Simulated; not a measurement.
**AgRh: 5 runs along one coordinate**

System: AgRh (P-6m2, 2 atoms in the cell).
Method: Kohn-Sham DFT of a periodic cell, PBEsol, all-electron LAPW, scalar-relativistic, no spin polarisation.

The 5 runs differ only in the geometry, by a strain of the cell at fixed fractional positions. Against run 3, the strain is εxy = η. The structure derives from a Materials Project entry.

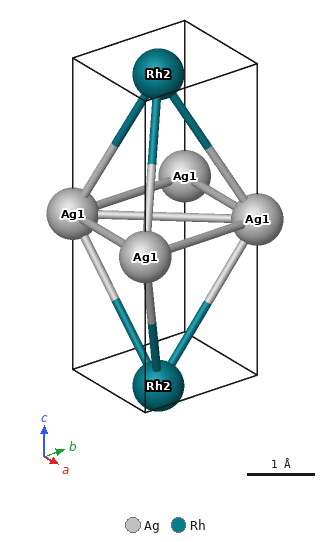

Figure 1. The structure of run 3 (ball-and-stick view of the cell of the calculation, seen slightly off an axis; atoms are numbered from 1 in the order of the input).

### Input of run 3
```yaml
crystal:
  lattice:
    - [2.7775881998, 0.0, 0.0]
    - [-1.3887940999, 2.4054619423, 0.0]
    - [0.0, 0.0, 4.808602]
  atoms:
    - { symbol: Ag, position: [0.0, 0.0, 0.5] }
    - { symbol: Rh, position: [0.6666666667, 0.3333333333, 0.0] }
kpoints:
  mp_grid: { grid: [11, 11, 6] }
scf:
  occupations: { method: fermi_dirac, width: 0.05 }
hamiltonian:
  xc: pbesol
  pseudopotentials: { kind: all_electron, lapw: { basis_error: 0.001 } }
output:
  forces: true
  stress: true
  eigenvalues: true
```

Command:
```bash
dft run input.yaml --threads 1 --pin off --max-ram 3072MiB --backend cpu --events-out ev --progress --plain --runs-dir out
```

Lattice vectors (Å) and fractional positions of run 3:
```
   2.777588    0.000000    0.000000
  -1.388794    2.405462    0.000000
   0.000000    0.000000    4.808602
Ag  0.000000  0.000000  0.500000
Rh  0.666667  0.333333  0.000000
```

Run 2 differs from it as follows:
```diff
-    - [2.7775881998, 0.0, 0.0]
-    - [-1.3887940999, 2.4054619423, 0.0]
+    - [2.7775881998, -0.027775882, 0.0]
+    - [-1.4128487193, 2.4193498833, 0.0]
```

### Results, with one run withheld

```csv
run,strain parameter η (%),"free energy per atom, from the lowest run given (meV)",pressure (GPa)
1,−2.0000,5.28,−10.38
2,−1.0000,?,?
3,0.0000,0.00,−10.62
4,1.0000,1.32,−10.56
5,2.0000,5.28,−10.38
```

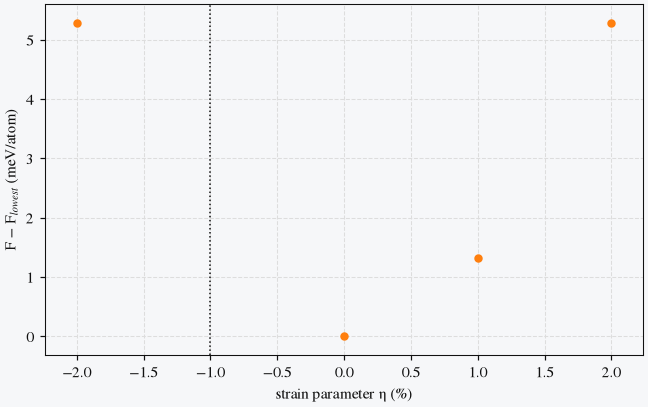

Figure 2. Free energy per atom of the runs given; the dotted line marks run 2.

Estimate the energy of run 2 from the others.

A quadratic polynomial in the coordinate, fitted to the 4 runs given, misses them by under 0.01 meV per atom. With x = η − 0.2500, it reads F = 0.0825 + 0.66 x + 1.32 x² (meV per atom). At run 2 it gives 1.32 meV per atom, and the run itself gives 1.32. The fit has its minimum at η = 0.0000 %.

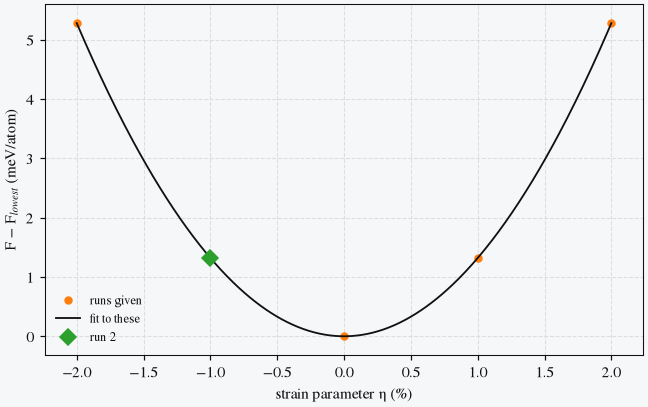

Figure 3. The fit and the withheld run.

### Output, shortened to warnings, some set-up lines, iterations and results (run 2)
```
Basis set: ecut = 268.3083856415232 eV, 333 PW (Γ), exchange–correlation at level 2
Symmetry: 2 space group operations
k-points: 244 of 726 (time reversal used)
Initial density: superposition of atomic densities (chi_scale 0.1, normalization cell, long waves kept (reshape's long-wave potential 0.01 eV rms))
[...]
SCF iter   1: F=—  HF=-274711.389683 eV  |F-HF|=—  |Δ(HF+E_count)|=         —  Δρ=3.47e-2  dr2=6.22e-1  ethr=1.11e-3  ⟨swp⟩=2.1  Hψ=52018  notcnv=0
SCF iter   2: F=—  HF=-274710.749932 eV  |F-HF|=—  |Δ(HF+E_count)|=   6.40e-1  Δρ=8.48e-3  dr2=7.55e-2  ethr=1.11e-3  ⟨swp⟩=2.5  Hψ=23980  notcnv=0
SCF iter   3: F=—  HF=-274710.608824 eV  |F-HF|=—  |Δ(HF+E_count)|=   1.41e-1  Δρ=1.27e-2  dr2=1.92e-1  ethr=1.35e-4  ⟨swp⟩=2.0  Hψ=25085  notcnv=0
SCF iter   4: F=—  HF=-274710.583947 eV  |F-HF|=—  |Δ(HF+E_count)|=         —  Δρ=7.54e-3  dr2=3.39e-2  ethr=1.35e-4  ⟨swp⟩=2.0  Hψ=22783  notcnv=0
SCF iter   5: F=—  HF=-274710.569414 eV  |F-HF|=—  |Δ(HF+E_count)|=   1.45e-2  Δρ=5.11e-3  dr2=3.70e-2  ethr=6.05e-5  ⟨swp⟩=2.0  Hψ=23603  notcnv=0
SCF iter   6: F=—  HF=-274710.562096 eV  |F-HF|=—  |Δ(HF+E_count)|=   7.32e-3  Δρ=1.14e-3  dr2=2.20e-4  ethr=3.92e-7  ⟨swp⟩=2.0  Hψ=39510  notcnv=0
SCF iter   7: F=—  HF=-274710.561648 eV  |F-HF|=—  |Δ(HF+E_count)|=   4.47e-4  Δρ=3.75e-4  dr2=3.20e-5  ethr=3.92e-7  ⟨swp⟩=2.0  Hψ=23850  notcnv=0
SCF iter   8: F=—  HF=-274710.561604 eV  |F-HF|=—  |Δ(HF+E_count)|=   4.43e-5  Δρ=1.81e-4  dr2=2.14e-5  ethr=5.71e-8  ⟨swp⟩=2.0  Hψ=23850  notcnv=0
SCF iter   9: F=—  HF=-274710.561604 eV  |F-HF|=—  |Δ(HF+E_count)|=   3.34e-7  Δρ=9.57e-5  dr2=8.77e-6  ethr=3.82e-8  ⟨swp⟩=2.0  Hψ=23849  notcnv=0
SCF iter  10: F=—  HF=-274710.561602 eV  |F-HF|=—  |Δ(HF+E_count)|=   2.81e-6  Δρ=3.23e-5  dr2=7.21e-7  ethr=1.57e-8  ⟨swp⟩=2.0  Hψ=23850  notcnv=0
SCF iter  11: F=-274710.561601 eV  HF=-274710.561601 eV  |F-HF|=5.65e-9  |Δ(HF+E_count)|=   1.64e-7  Δρ=1.37e-5  dr2=4.93e-8  ethr=1.29e-9  ⟨swp⟩=2.0  Hψ=23850  notcnv=0
SCF 1 converged in 11 iterations: F = -274710.561601 eV  dr2 = 4.93e-8
SCF converged after 11 iterations
Free energy (F): -274710.561601 eV
Harris-Foulkes:  -274710.561601 eV  (|F-HF|=5.65e-9)
Internal energy: -274710.535874 eV  (E = F + TS)
E sigma→0 (E₀):  -274710.548738 eV
Entropy (-TS):   -0.025728 eV (-12.864 meV/atom)
Fermi energy:    19.575351 eV
--- Per-component energies (eV) ---
  E_band       = -6415.269210
  E_kinetic    = 286699.428736
  E_xc         = -7711.455799
  E_electrostatic = -553698.508811  (all electrons and nuclei)
  E_smearing   = -0.025728  (= −TS)
  E_closure    = 0.000000  (closes the sum)
  E_atoms      = -274699.737535  (free atoms, spherical and without spin; not in F)
  Σ components = -274710.561601   (vs F -274710.561601, Δ=0.00e0)
  Basis errors (estimates in eV, not in F): energy 2.3e-4 per atom: plane waves 2.0e-4 (1.0e-4 summed), levels above the bands 5.5e-109, relativity 2.2e-8, radial functions 2.3e-5, core shells 1.5e-7; eigenvalues (radial functions only) 4.9e-6; not estimated: angular momenta, meshes, grids; target …
--- Forces (eV/Å), atoms counted from 1 ---
  atom   1  Ag    -0.01827579    -0.00031015     0.00000000
  atom   2  Rh     0.01827504     0.00031028     0.00000000
  max |Σ_I F_I| component: 7.42e-7 eV/Å
--- Stress (GPa, compression-positive) ---
      -10.506804       1.423111       0.000000
        1.423111     -10.455906      -0.000000
        0.000000      -0.000000     -10.724912
  P = ⅓ Tr σ = -10.5625 GPa (-105.625 kbar)
```

Time and hardware: 5 timed runs behind this (PBEsol single point; inputs of 2 atoms) took 59 s to 4.1 min of wall time each (median 4 min), on one thread of Intel Xeon at 2.5 GHz (Skylake/Cascade Lake). The hosts were shared, and the program was a development build.
